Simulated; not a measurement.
# Magnetic order in a calculation of FeO

FeO (space group P4₂/mmc, No. 131). Collinear spins, PBE+U. Red arrows stand for moments up, blue ones for moments down; the arrows' direction in space is only a way to draw them. Other atoms are drawn small. Thin lines mark a cell that repeats in the calculation.

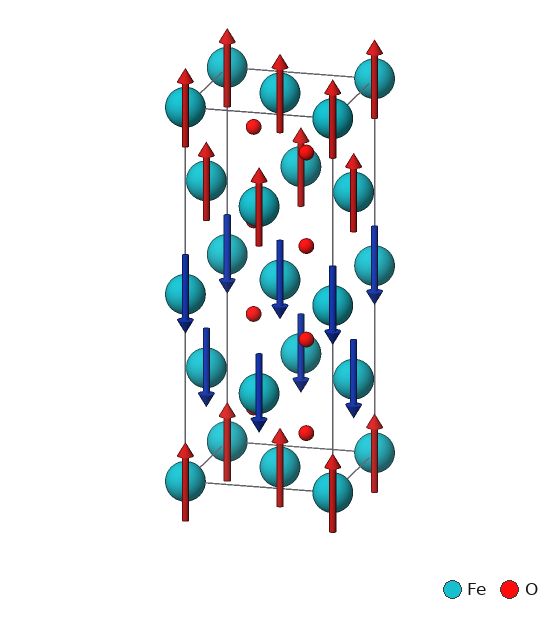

The Fe atoms carry 3.39 μB each, as the program attributes them to the atoms. Weaker moments, up to 0.16 μB on O, have no arrow. Counted once each, as many moments point up as down, so the order is antiferromagnetic; the picture shows some atoms more than once. Seen from any one Fe atom, all four Fe at 3.05 Å are parallel; of the 8 Fe at 3.48 Å, 4 are parallel and 4 antiparallel; all four Fe at 4.31 Å are parallel. One run doesn't tell whether another order has a lower energy.

The run (SCF, PBE+U, spin-polarised, FeO, 16 atoms, k-mesh 4×8×8, cutoff 420 eV) took 86 s on 4 threads of Arm Neoverse V1, shared host.
